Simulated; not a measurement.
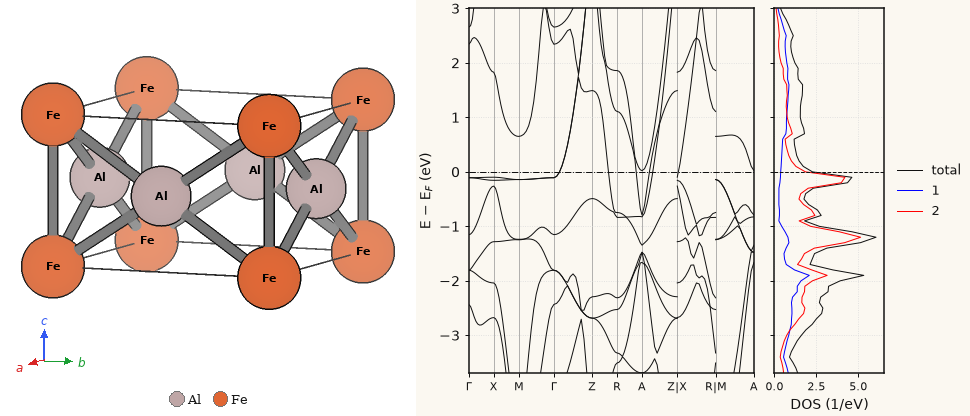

Band structure and density of states, beside the structure. Energies are counted from the Fermi level. The partial curves are projected on Löwdin-orthogonalised atomic shells.

The material is Al$_{2}$Fe, space group P4/mmm, 3 atoms in the cell.

Level of theory: DFT PBEsol, scalar-relativistic, plane waves, PAW, no spin polarisation, 12×12×18 k mesh, 420 eV cutoff.

**Assign each number in the legend. The candidates: Al, Fe.**

1 is Al; 2 is Fe.

**Does this material conduct, going by its bands?**

A metal: bands cross the Fermi level along this path.

The run has no spin polarisation, so a magnetic state may lie lower. The structure is an invented one, so it need not be a known or stable phase.

Time and hardware: the PBEsol single point behind this (3 atoms in its input) needed 47 s (wall time) on one thread of Intel Xeon 6975P-C (Granite Rapids), with a peak memory of 0.52 GiB. The host was shared, so the time is rough. The program was a development build.
